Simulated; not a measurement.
# Relaxation around Ge on the Sr site in SrO

Ge on the Sr site in SrO, a crystal with space group Fm3̄m: charge state +2, in a supercell of 54 atoms. The atoms were relaxed with r²SCAN.

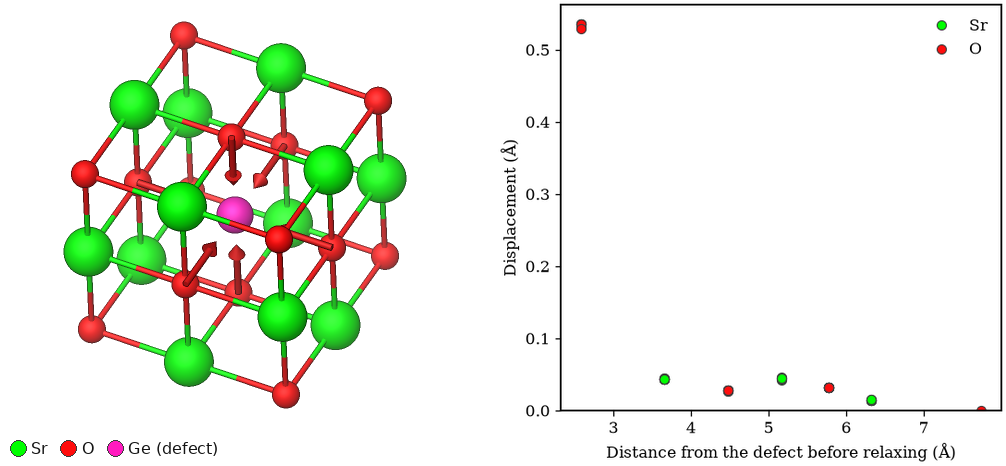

Left: the surroundings of the defect before relaxing, with arrows 3 times as long as the displacements. Right: how far each other atom moves.

The nearest neighbours of the Ge atom are six O. Their distance from it shrinks from 2.58 to 2.05 Å on average. The largest displacement of another atom is 0.54 Å; beyond 5.5 Å, half the shortest distance between a defect and its periodic image, no atom moves by more than 0.04 Å.

Run time: 99 s on 8 threads of Arm Neoverse V2, shared host (relaxation of atoms, r2SCAN, Sr26GeO27, 54 atoms, charge +2, k-mesh 1×1×1, cutoff 500 eV).
